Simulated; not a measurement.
# A series of single points on WS$_{2}$

System: WS$_{2}$ (P1, 3 atoms in the cell).
Method: DFT PBEsol+D3(BJ), scalar-relativistic, plane waves, PAW, no spin polarisation.

The 5 runs differ only in the geometry, by a shift of atoms along one path in a fixed cell. The shift s is measured from run 3: S2 moves along the Cartesian direction (0.00, 1.00, 0.00). The structure derives from a Materials Project entry.

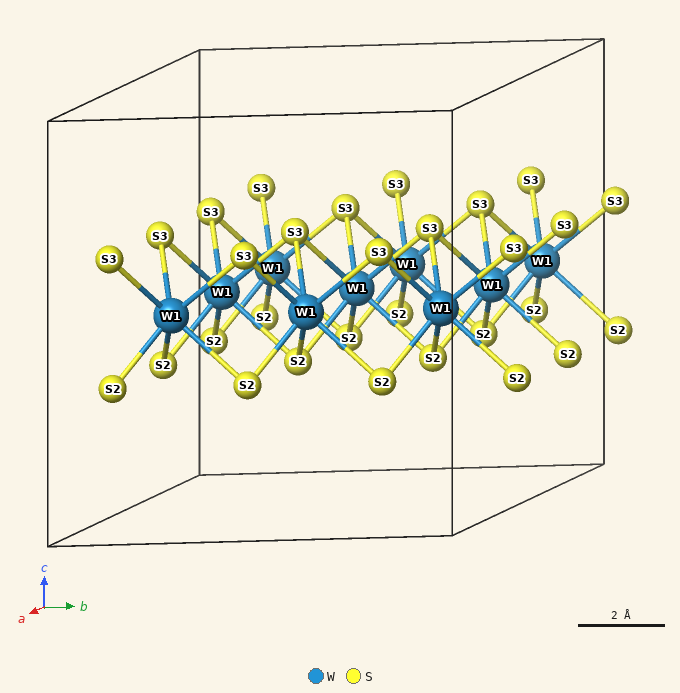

Figure 1. The structure of run 3 (ball-and-stick view of the 3 × 3 repeat of the cell, with the vacuum cut short, seen slightly off an axis; bonded neighbours outside the cell are drawn too; atoms are numbered from 1 in the order of the input). An atom can appear more than once, as a periodic image.

## Input of run 3
```yaml
crystal:
  lattice:
    - [3.1835163552, 0.0, 0.0]
    - [-1.5917581776, 2.7570060369, 0.0]
    - [0.0, 0.0, 16.95057789]
  atoms:
    - { symbol: W, position: [0.3333333333, 0.6666666667, 0.0] }
    - { symbol: S, position: [0.6038430535, 0.3333333333, 0.90799949] }
    - { symbol: S, position: [0.6666666667, 0.3333333333, 0.09200051] }
basis:
  ecutwfc: 420
kpoints:
  mp_grid: { grid: [12, 12, 2] }
hamiltonian:
  xc: pbesol
  dispersion: d3bj
scf:
  occupations: { method: gaussian, width: 0.05 }
output:
  forces: true
  stress: true
  eigenvalues: true
```

Command:
```bash
dft run input.yaml --threads 1 --pin off --max-ram 2560MiB --backend cpu --events-out ev --progress --plain --runs-dir out
```

Run 2 differs from it as follows:
```diff
-    - { symbol: S, position: [0.6038430535, 0.3333333333, 0.90799949] }
+    - { symbol: S, position: [0.5857074385, 0.2970621034, 0.90799949] }
```

## Results, with one run withheld

```tsv
run	shift s of S2 (Å)	free energy per atom, from the lowest run given (meV)	pressure (GPa)	gap on the mesh (eV)	force along the path (eV/Å)
1	−0.2000	55.65	−0.80	1.72	2.016
2	−0.1000	?	?	?	?
3	0.0000	0.00	−1.18	1.75	−0.268
4	0.1000	25.14	−0.97	1.74	−1.216
5	0.2000	79.37	−0.56	1.72	−2.012
```

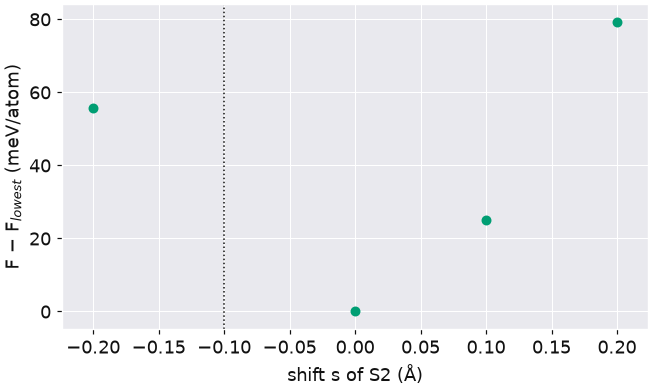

Figure 2. Free energy per atom of the runs given; the dotted line marks run 2.

Fit the runs given and predict run 2.

A quadratic polynomial in the coordinate, fitted to the 4 runs given, misses them by at most 1.36 meV per atom. With x = s − 0.0250, it reads F = 3.5843 + 144.32 x + 1666.5 x² (meV per atom). At run 2 it gives 11.58 meV per atom, and the run itself gives 8.76. The slope of the fit gives a force −dF/ds of 0.817 eV/Å along the path (summed over the atoms that move), and the printed forces give 0.815 eV/Å. The fit has its minimum at s = −0.0183 Å. The fit misses that run by 2.82 meV per atom. The gap on the mesh lies between 1.72 eV (run 5) and 1.75 eV (run 3); run 2 has 1.74 eV. These are gaps of this functional on this mesh, which can miss the band edges; they aren't the measured gap.

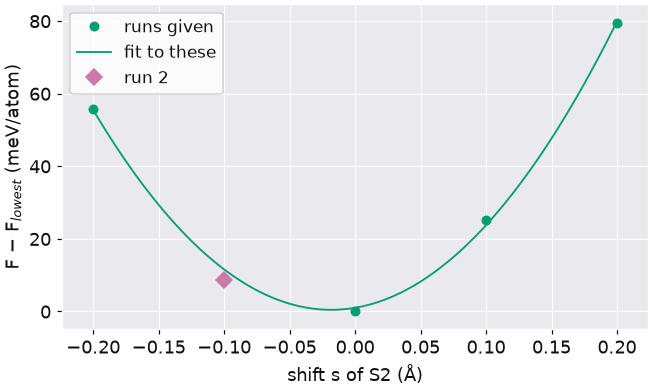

Figure 3. The fit and the withheld run.

## Output, shortened to warnings, some set-up lines, iterations and results (run 2)
```
Basis set: ecut = 420 eV, 2937 PW (Γ), exchange–correlation on 48×48×240 points (8 copies of the dense FFT grid, shifted against one another)
Symmetry: 1 space group operations
k-points: 148 of 288 (time reversal used)
Initial density: superposition of atomic densities (neutral atoms: chi_scale 0, normalization atom), corrected by the library's trained network
[...]
SCF iter   1: F=—  HF=-12029.550394 eV  |F-HF|=—  |Δ(HF+E_count)|=         —  Δρ=5.46e-3  dr2=1.06e-1  ethr=1.77e-3  ⟨swp⟩=9.4  Hψ=18393  notcnv=0
SCF iter   2: F=—  HF=-12029.597014 eV  |F-HF|=—  |Δ(HF+E_count)|=   4.66e-2  Δρ=8.01e-3  dr2=3.68e-1  ethr=4.07e-4  ⟨swp⟩=3.2  Hψ=6160  notcnv=0  recentre
SCF iter   3: F=—  HF=-12029.538161 eV  |F-HF|=—  |Δ(HF+E_count)|=   5.89e-2  Δρ=2.02e-3  dr2=5.11e-3  ethr=4.07e-4  ⟨swp⟩=3.0  Hψ=4691  notcnv=0
SCF iter   4: F=—  HF=-12029.542868 eV  |F-HF|=—  |Δ(HF+E_count)|=   4.71e-3  Δρ=1.25e-3  dr2=1.64e-2  ethr=1.97e-5  ⟨swp⟩=2.4  Hψ=5278  notcnv=0
SCF iter   5: F=—  HF=-12029.541356 eV  |F-HF|=—  |Δ(HF+E_count)|=   1.51e-3  Δρ=3.06e-4  dr2=1.54e-4  ethr=1.97e-5  ⟨swp⟩=2.2  Hψ=3467  notcnv=0
SCF iter   6: F=—  HF=-12029.541416 eV  |F-HF|=—  |Δ(HF+E_count)|=   5.97e-5  Δρ=1.03e-4  dr2=6.30e-6  ethr=5.92e-7  ⟨swp⟩=2.2  Hψ=3878  notcnv=0
SCF iter   7: F=—  HF=-12029.541391 eV  |F-HF|=—  |Δ(HF+E_count)|=   2.42e-5  Δρ=1.70e-5  dr2=4.26e-7  ethr=2.42e-8  ⟨swp⟩=2.3  Hψ=4849  notcnv=0
SCF iter   8: F=-12029.541391 eV  HF=-12029.541391 eV  |F-HF|=2.73e-8  |Δ(HF+E_count)|=   1.95e-8  Δρ=5.81e-6  dr2=3.31e-8  ethr=3.85e-10  ⟨swp⟩=9.0  Hψ=14790  notcnv=0
SCF 1 converged in 8 iterations: F = -12029.541391 eV  dr2 = 3.31e-8
SCF converged after 8 iterations
Free energy (F): -12029.541391 eV
Harris-Foulkes:  -12029.541391 eV  (|F-HF|=2.73e-8)
Internal energy: -12029.541391 eV  (E = F + TS)
E sigma→0 (E₀):  -12029.541391 eV
Fermi energy:    1.142316 eV
--- Per-component energies (eV) ---
  E_band       = -467.640194
  E_kinetic    = 665.747050
  E_local      = -12411.691150  (includes V_loc(G=0)·N_el)
  E_nonlocal   = 60.381097
  E_hartree    = 5884.698897
  E_xc         = -458.050263
  E_vxc        = -414.092984  (∫ρ·V_xc dr)
  E_paw        = -9604.501703  (= ΣΔE_a)
  E_vpaw       = -137.385134  (= ΣTr[D̂ρ^β])
  E_aug_tail   = -0.000060  (compensation charges beyond the density's cutoff)
  E_ewald      = 3834.261072
  E_disp       = -0.732022  (pairwise vdW)
  E_core_change = 0.345691  (= ΣΔE_core)
  E_smearing   = -0.000000  (= −TS)
  E_closure    = -0.000000  (closes the sum)
  Σ components = -12029.541391   (vs F -12029.541391, Δ=0.00e0)
--- Forces (eV/Å), atoms counted from 1 ---
  atom   1  W     -1.88167698    -0.88852088     0.49781541
  atom   2  S      1.76384634     0.81515337    -0.34109322
  atom   3  S      0.11784299     0.07337431    -0.15672014
  max |Σ_I F_I| component: 1.24e-5 eV/Å
--- Stress (GPa, compression-positive) ---
       -2.223288      -0.736264      -2.764296
       -0.736264      -1.480911      -1.245744
       -2.764296      -1.245744       0.293946
  P = ⅓ Tr σ = -1.1368 GPa (-11.368 kbar)
```

Notes: Spin–orbit coupling is left out, which matters for W.

Run times: 5 timed runs behind this (PBEsol+D3(BJ) single point; inputs of 3 atoms) needed 34 to 36 s of wall time each (median 36 s), on one thread of Arm Neoverse V1. The hosts were shared, and the program was a development build.
